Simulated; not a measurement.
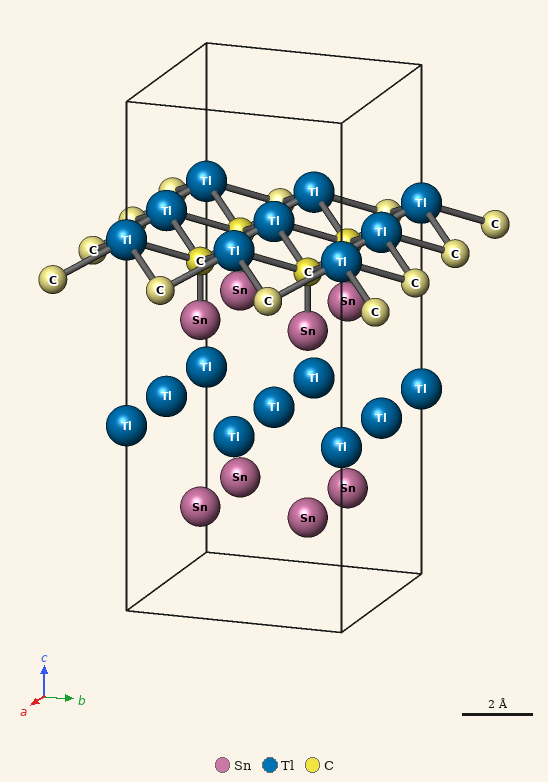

*The input geometry (ball-and-stick view of the 2 × 2 repeat of the cell, with the vacuum cut short, seen slightly off an axis; neighbours outside the cell are drawn fainter).*

**Run report: Tl2Sn2C, single-point calculation**

The run: single-point calculation of Tl2Sn2C (slab, 5 atoms in the cell). Method and program: DFT PBE, scalar-relativistic, plane waves, PAW, no spin polarisation.

The structure derives from an entry of the Crystallography Open Database. It belongs to a series of runs on one base structure; here: C lifted by -0.55 A from its best place. Figures and captions count atoms from 1; the log counts them from 0 in places.

### Input
```yaml
crystal:
  lattice:
    - [3.3112003231, 0.0, 0.0]
    - [0.0, 3.3112003231, 0.0]
    - [0.0, 0.0, 27.1170924709]
  atoms:
    - { symbol: Sn, position: [0.5, 0.5, 0.3134554344] }
    - { symbol: Tl, position: [0.0, 0.0, 0.4132337382] }
    - { symbol: Sn, position: [0.5, 0.5, 0.5202495377] }
    - { symbol: Tl, position: [0.0, 0.0, 0.6188800802] }
    - { symbol: C, position: [0.5, 0.5, 0.5851378439] }
basis:
  ecutwfc: 420
kpoints:
  mp_grid: { grid: [9, 9, 1] }
hamiltonian:
  xc: pbe
scf:
  occupations: { method: gaussian, width: 0.1 }
output:
  forces: true
  stress: true
  eigenvalues: true
  write_density: true
  write_potential: true
  elf: true
  volumetric_format: npy
efield:
  axis: 3
  dipole_correction: true
  ramp_width: 0.04
```

Run on 1 thread of an x86-64 CPU, shared host.

Launched with:
```bash
dft run input.yaml --threads 1 --pin off --max-ram 3072MiB --backend cpu --events-out ev --progress --plain --runs-dir out
```

### What the program printed
```
Engine: dft, x86_64-unknown-linux-gnu
Pseudopotentials: kind: paw
Pseudopotential: Sn, paw, valence charge 14, recommended cutoff 420 eV (normal), Sn.paw
Pseudopotential: Tl, paw, valence charge 13, recommended cutoff 420 eV (normal), Tl.paw
Pseudopotential: C, paw, valence charge 4, recommended cutoff 420 eV (normal), C.paw
Functional definition: PBE
  parameter kappa = 0.804
  parameter beta = 0.06672455060314922
  exchange = pbe_x(kappa = kappa, mu = beta*pi^2/3)
  correlation = pbe_c(beta = beta)
Crystal: 5 atoms, lattice volume = 297.313 Å³
Basis set: ecut = 420 eV, 5883 PW (Γ), exchange–correlation on 48×48×384 points (8 copies of the dense FFT grid, shifted against one another)
Bands: 35, of which v1, the nominal top of the filled ones, is band 29 counted from 1 (28 counted from 0)
Symmetry: 8 space group operations
Space group: P4mm (ITA 99), of the structure as read, at distance tolerance 6.7e-5 Å
k-points: 15 of 81
Non-local potential: Sn, projectors of the file, l = 0: 2, l = 1: 2, l = 2: 2, l = 3: 2
Non-local potential: Tl, projectors of the file, l = 0: 2, l = 1: 2, l = 2: 2, l = 3: 1
Non-local potential: C, projectors of the file, l = 0: 2, l = 1: 2, l = 2: 1
PAW form: soft (Blöchl's): semilocal exchange-correlation on the pseudo side does not see the compensation charge
PAW one-centre angular grid: Sn, 590 points (default); XC on 64 Gauss nodes
PAW one-centre angular grid: Tl, 590 points (default); XC on 64 Gauss nodes
PAW one-centre angular grid: C, 110 points (default); XC on 64 Gauss nodes
Initial density: superposition of atomic densities (neutral atoms: chi_scale 0, normalization atom), corrected by the library's trained network
Initial wavefunctions: pseudopotential atomic-orbital guess
Functional: x = pbe(κ = 0.804, μ = 0.2195149727645171), c = pbe(β = 0.06672455060314922)
SCF iter   1: F=—  HF=-35181.440819 eV  |F-HF|=—  |Δ(HF+E_count)|=         —  Δρ=2.52e-3  dr2=4.52e-1  ethr=1.77e-3  p=0.022 e·Å  D=1.33e-2 V/Å  ΔV_dip=-0.36 eV  dr2_dipole=2.37e-1  V_vac-E_F(+/−)=3.70/4.06 eV  ⟨swp⟩=7.8  Hψ=2434  notcnv=0
efield: sawtooth ramp at fractional position 0.9462 (placed from the atoms, in the widest stretch of the axis that holds none; the zero of the levels goes with the place), width 0.0400; the density the first Hamiltonian is built on has a dipole p = 0.022 e·Å; the dipole correction subtracts the counter field D = 1.33e-2 V/Å, which shifts the + side's vacuum level by -0.36 eV against the − side's; the planar-averaged density in the ramp window peaks in size at 1.1e-5 e/Å³
preconditioner: auto → LDOS  [metal: Δε(μ)=0.054 eV  Ē_g=15.080 eV  σ=0.100 eV  W_gap=0.29  n_scr=44 (ndim 8)  ℏωp=16.4 eV  f_vac=0.551  D(μ)=3.21/eV (n_scr^D=12)  β→1.0]
SCF iter   2: F=—  HF=-35181.436882 eV  |F-HF|=—  |Δ(HF+E_count)|=   3.94e-3  Δρ=1.72e-3  dr2=5.65e-2  ethr=7.80e-4  p=0.038 e·Å  D=2.30e-2 V/Å  ΔV_dip=-0.62 eV  dr2_dipole=2.66e-2  V_vac-E_F(+/−)=3.63/4.25 eV  ⟨swp⟩=1.7  Hψ=686  notcnv=0  defer=15
SCF iter   3: F=—  HF=-35181.432661 eV  |F-HF|=—  |Δ(HF+E_count)|=   4.22e-3  Δρ=5.73e-4  dr2=6.65e-3  ethr=9.74e-5  p=0.022 e·Å  D=1.32e-2 V/Å  ΔV_dip=-0.36 eV  dr2_dipole=3.04e-3  V_vac-E_F(+/−)=3.84/4.20 eV  ⟨swp⟩=2.0  Hψ=765  notcnv=0  defer=15
SCF iter   4: F=—  HF=-35181.432330 eV  |F-HF|=—  |Δ(HF+E_count)|=   3.31e-4  Δρ=1.15e-4  dr2=2.33e-4  ethr=1.15e-5  p=0.023 e·Å  D=1.39e-2 V/Å  ΔV_dip=-0.38 eV  dr2_dipole=7.75e-5  V_vac-E_F(+/−)=3.83/4.21 eV  ⟨swp⟩=2.0  Hψ=632  notcnv=0  defer=15
SCF iter   5: F=—  HF=-35181.432355 eV  |F-HF|=—  |Δ(HF+E_count)|=   2.55e-5  Δρ=3.57e-5  dr2=5.20e-6  ethr=4.02e-7  p=0.022 e·Å  D=1.37e-2 V/Å  ΔV_dip=-0.37 eV  dr2_dipole=2.81e-8  V_vac-E_F(+/−)=3.83/4.21 eV  ⟨swp⟩=1.9  Hψ=695  notcnv=0  defer=15
SCF iter   6: F=—  HF=-35181.432329 eV  |F-HF|=—  |Δ(HF+E_count)|=   2.59e-5  Δρ=1.33e-5  dr2=7.47e-7  ethr=8.97e-9  p=0.022 e·Å  D=1.35e-2 V/Å  ΔV_dip=-0.37 eV  dr2_dipole=6.35e-9  V_vac-E_F(+/−)=3.84/4.20 eV  ⟨swp⟩=2.0  Hψ=961  notcnv=0  defer=14
SCF iter   7: F=-35181.432330 eV  HF=-35181.432330 eV  |F-HF|=8.73e-8  |Δ(HF+E_count)|=   1.96e-7  Δρ=4.06e-6  dr2=6.04e-8  ethr=1.72e-10  p=0.022 e·Å  D=1.35e-2 V/Å  ΔV_dip=-0.37 eV  dr2_dipole=9.99e-14  V_vac-E_F(+/−)=3.84/4.20 eV  ⟨swp⟩=15.5  Hψ=4672  notcnv=0
SCF 1 converged in 7 iterations: F = -35181.432330 eV  dr2 = 6.04e-8
  greatest PAW one-centre occupation: 0.991 electrons in one spin orbital (limit 2), on the Sn atom at site 2 (counted from 0), in its partial waves of l = 2
WARN: The output density's exchange-correlation potential varies sharply where the density is thin. Do not read a vacuum level from v_tot or v_xc, or from such a field of the output density. On a cell that repeats whose density bears no net charge and no dipole along the vacuum's axis use v_es (v_loc + v_h of the components); under efield.dipole_correction with no amplitude use v_es + v_field, which holds any external_charges[].barrier, or the levels of the report's work_function block, which leave it out; under a non-zero efield.amplitude the vacuum is tilted and has no level; on a cell that repeats and bears such a dipole with no correction it is tilted too, and efield.dipole_correction with no amplitude gives each side of its ramp a level where efield: is served; in a cell that repeats whose density bears a net charge (total_charge, or a fill off its count) it is curved and has none; of a slab under crystal.periodic whose density bears no net charge use v_es, which has a level on each side, short of where the two are joined; of another it falls or rises all the way out and has none; of a slab beside external_charges read slab_vacuum_level instead, which it has where they leave it neutral. The grid or the basis barely resolves most such structure, and the values can differ between equally converged runs; as a rule a tighter scf.convergence.dr2_threshold does not remove it. Where the density itself ripples (under the LDA too) a higher basis.ecutwfc lessens it. The files hold the spikes' plane waves up to the density's cutoff. Files: v_tot_of_output_density and the like, and their columns of v_z.tsv (output.write_potential); v_xc_of_output_density and the like, and their columns of v_comp_z.tsv (output.write_potential_components). Measured: with its Gaussian average of σ = 0.25 Å subtracted twice, the exchange-correlation potential is over 0.1 eV at 1 of the grid points where the equally averaged density (valence and model cores) is under 1e-3 e/Å³, and 0.109 eV at the most among them, at an averaged density of 1.8e-8 e/Å³. The input density's (outcome.potential() and, of a run that writes arrays, v_tot and v_xc) is over 0.1 eV, so measured, at 420 points of its own thin density, 0.261 eV at the most. See output.write_potential in the manual, Limitations
SCF converged after 7 iterations
Free energy (F): -35181.432330 eV
Harris-Foulkes:  -35181.432330 eV  (|F-HF|=8.73e-8)
Internal energy: -35181.413859 eV  (E = F + TS)
E sigma→0 (E₀):  -35181.423094 eV
Entropy (-TS):   -0.018471 eV (-3.694 meV/atom)
Fermi energy:    1.696213 eV
Dipole field:    D = 0.013513 V/Å  (p = 0.022202 e·Å, saw-weighted, corrected)
Work function:   Φ+ = 3.8365 eV   Φ− = 4.2029 eV
Levels:          The Fermi level and band energies are counted from a zero that moves with the ramp; work functions are not
--- Per-component energies (eV) ---
  E_band       = -633.331432
  E_kinetic    = 1130.438013
  E_local      = -48980.067351  (includes V_loc(G=0)·N_el)
  E_nonlocal   = 599.037955
  E_hartree    = 24207.059605
  E_xc         = -1273.678773
  E_vxc        = -534.427264  (∫ρ·V_xc dr)
  E_paw        = -28700.009854  (= ΣΔE_a)
  E_vpaw       = -1262.269973  (= ΣTr[D̂ρ^β])
  E_aug_tail   = 0.000073  (compensation charges beyond the density's cutoff)
  E_efield     = 0.000150  (sawtooth field / dipole correction)
  E_vefield    = -0.143401  (∫n·V_field dr)
  E_ewald      = 17835.806324
  E_smearing   = -0.018471  (= −TS)
  E_closure    = 0.000000  (closes the sum)
  Σ components = -35181.432330   (vs F -35181.432330, Δ=0.00e0)
--- Forces (eV/Å), atoms counted from 1 ---
  atom   1  Sn    -0.00000000    -0.00000000    -0.00701706
  atom   2  Tl     0.00000000    -0.00000000     0.06636155
  atom   3  Sn    -0.00000000     0.00000000   -10.13912874
  atom   4  Tl     0.00000000    -0.00000000     0.16174049
  atom   5  C      0.00000000     0.00000000     9.91808917
  max |Σ_I F_I| component: 4.54e-5 eV/Å
--- Stress (GPa, compression-positive) ---
        0.993744       0.000000       0.000000
        0.000000       0.993744       0.000000
        0.000000       0.000000       9.554819
  P = ⅓ Tr σ = 3.8474 GPa (38.474 kbar)
--- Band table (eV; the first three rows and the last of 15) ---
  k-point 0: bands = ["-20.0604", "-19.8660", "-19.8169", "-19.7334", "-19.7334", "-19.6827", "-19.6181", "-19.4655", "-19.4655", "-19.4282", "-11.2783", "-10.0913", "-9.8235", "-9.6481", "-9.5284", "-9.4479", "-9.4479", "-9.3411", "-9.1122", "-9.1122", "-8.8967", "-7.7330", "-6.4408", "-5.1984", "-2.5342", "0.3353", "0.9463", "0.9463", "2.1434", "3.6659", "4.9537", "5.5222", "5.9742", "6.3457", "6.3457"]
  k-point 1: bands = ["-20.0558", "-19.8534", "-19.8096", "-19.7400", "-19.7328", "-19.6883", "-19.6037", "-19.4731", "-19.4649", "-19.4340", "-11.1666", "-10.0480", "-9.7878", "-9.6121", "-9.5002", "-9.4775", "-9.4447", "-9.3669", "-9.1083", "-9.1056", "-8.9370", "-7.5563", "-6.2913", "-5.0728", "-2.4987", "0.0584", "0.6823", "1.0699", "2.1483", "4.1692", "4.6104", "5.1586", "5.5073", "5.8063", "6.1642"]
  k-point 2: bands = ["-20.0451", "-19.8366", "-19.7761", "-19.7567", "-19.7314", "-19.7025", "-19.5663", "-19.4921", "-19.4633", "-19.4487", "-10.8784", "-9.9748", "-9.6672", "-9.5981", "-9.5739", "-9.4369", "-9.4313", "-9.3314", "-9.1088", "-9.0388", "-9.0258", "-7.0244", "-5.8462", "-4.7194", "-2.7067", "-0.6632", "0.8813", "1.3911", "1.8511", "2.3364", "3.5473", "5.0289", "5.3087", "5.7736", "6.3294"]
  k-point 14: bands = ["-19.9882", "-19.7882", "-19.7814", "-19.7812", "-19.7277", "-19.6209", "-19.5383", "-19.5195", "-19.5193", "-19.3670", "-10.4893", "-9.8809", "-9.6928", "-9.6890", "-9.4250", "-9.4213", "-9.4139", "-9.1419", "-9.0648", "-8.6652", "-7.4876", "-2.7436", "-2.6659", "-2.1144", "-1.7456", "-1.3916", "-0.4553", "0.3358", "0.7887", "1.5135", "1.5973", "2.0033", "2.8823", "3.2951", "4.1669"]
```

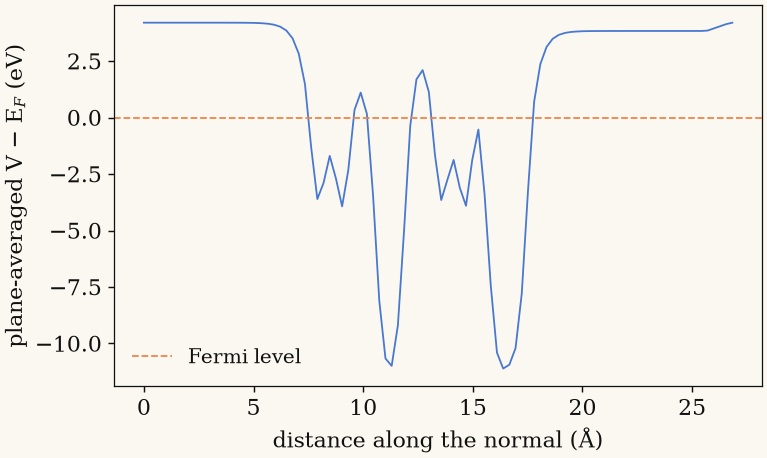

*Plane average of the electrostatic potential energy of an electron across the cell, from the Fermi level.*

The vacuum level lies 3.84 eV above the Fermi level on the upper side and 4.20 eV on the lower.

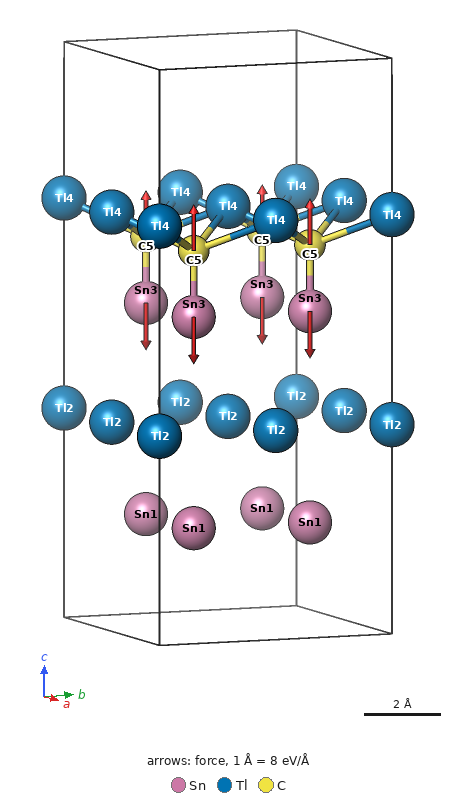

*Forces on the atoms as red arrows (ball-and-stick view of the 2 × 2 repeat of the cell, with the vacuum cut short, seen slightly off an axis; atoms are numbered from 1 in the order of the input); the smallest are left out.*

The largest act on Sn3 (10.14 eV/Å); C5 (9.92 eV/Å). The geometry is not a stationary point of this energy.

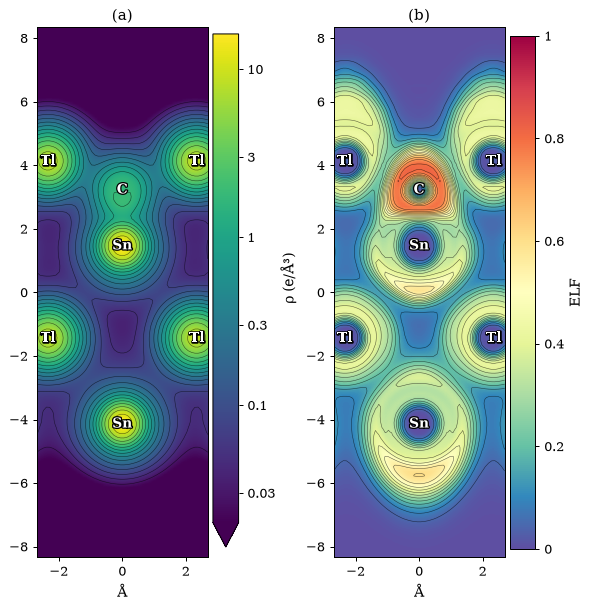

*(a) valence pseudo-density; (b) electron localisation function on the (110) plane of the calculation cell, a cut from vacuum to vacuum.*

Atoms in the plane: Sn, Tl and C. Sn–C (1.76 Å): ρ is about 1.3 e/Å³ halfway; the ELF is about 0.40 at the midpoint. Tl–C (2.51 Å): ρ at the midpoint is about 0.37 e/Å³; the ELF peaks at about 0.80 in the valence shell of C, 0.7 Å from its nucleus, and drops to about 0.25 between the two atoms; no shared pair; the contact is polar. The density dies away to nearly zero in the vacuum. Core electrons are frozen (PAW), so the fields are smoothed inside the atomic spheres.

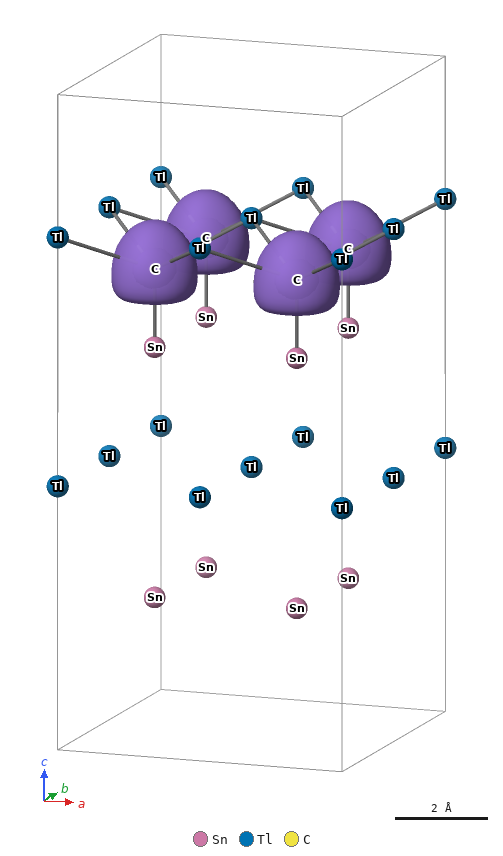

*Isosurface of the electron localisation function at 0.65 (purple), seen slightly off an axis. Only the valence region is drawn (cores and ρ < 0.01 e/Å³ removed). Sticks mark near contacts.*

Counts are for one cell; the picture repeats the cell along the surface.  Values along the shortest contacts: Sn–C (1.76 Å): the ELF is about 0.40 at the midpoint. Tl–C (2.51 Å): the ELF peaks at about 0.80 in the valence shell of C, 0.7 Å from its nucleus, and drops to about 0.25 between the two atoms; no shared pair; the contact is polar.

### Results in brief

```csv
quantity,value
outcome,converged
electrons treated,58
free energy,−35181.4323 eV
"work function, top face",3.84 eV
"work function, bottom face",4.20 eV
Fermi energy,1.696 eV
gap on the k-point mesh,none (metallic)
work function (upper face),3.84 eV
largest force (length of the vector),10.139 eV/Å
wall time,9.3 s
peak memory,0.57 GiB
```

The program warns: the exchange-correlation potential is rough where the density is thin. Spin–orbit coupling is left out, which matters for Tl.
